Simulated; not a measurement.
# How the atoms sit in SnPt₃

SnPt₃ (space group Pm3̄m, No. 221), a = 4.025 Å. The picture shows the structure after relaxing cell and atoms with r²SCAN.

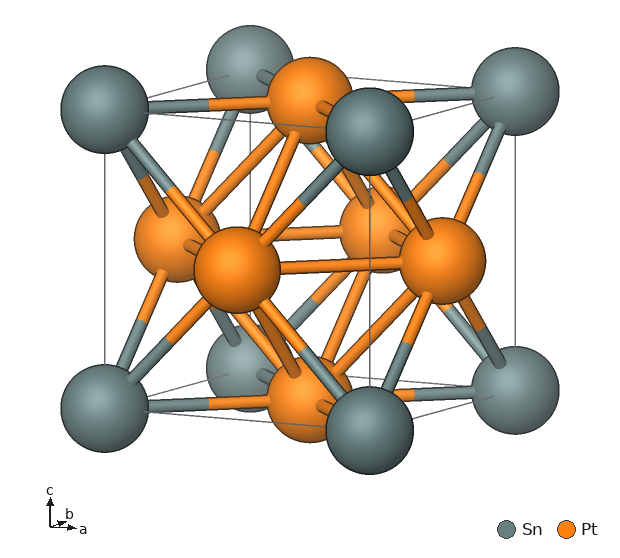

Thin lines mark the conventional cell.

Around each Sn lie twelve Pt, at the corners of a regular cuboctahedron, 2.85 Å away. Each Pt has eight Pt and four Sn neighbours, 2.85 Å away, at the corners of a regular cuboctahedron.

The conventional cell holds 1 formula unit in 65.2 Å³, which makes a density of 17.92 g/cm³. The run says nothing on whether this crystal structure is the stable one.

Measured cost: 16 s on 4 threads of Arm Neoverse V1, shared host (cell relaxation, r2SCAN, SnPt3, 4 atoms, k-mesh 10×10×10, cutoff 500 eV).
